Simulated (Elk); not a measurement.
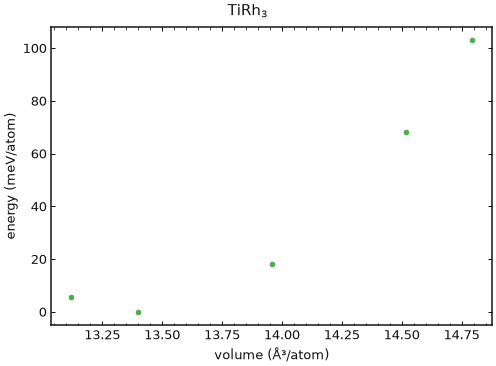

The plot gives the computed energy against volume for TiRh₃, space group Pm-3m (No. 221).

Cell as given: a = 3.822 Å, b = 3.822 Å, c = 3.822 Å, α = 90.00°, β = 90.00°, γ = 90.00°; 4 atoms.

How it was computed, with Elk 11.2.3 (patched build): all-electron LAPW DFT, no spin polarisation; energies at scaled volumes of the given cell, shape and fractions fixed, counted from the fit's minimum, third-order Birch-Murnaghan fit. Level: LDA.

k mesh 7×7×7; occupations Fermi–Dirac; smearing width 0.05 eV; potentials APW+lo converged; program settings rgkmax 10.

The points at volume 13.68 Å³/atom and 14.24 Å³/atom are left out of the plot. What values does the calculation give there?

| volume (Å³/atom) | energy (meV/atom) |
| --- | --- |
| 13.68 | 5 |
| 14.24 | 40 |

The LDA equation of state behind this (4 atoms in its input) took 14 min of wall time on 4 threads of Intel Xeon at 2.5 GHz (Skylake/Cascade Lake). The command was `OMP_NUM_THREADS=4 elk`. The host was shared, so the time is rough.
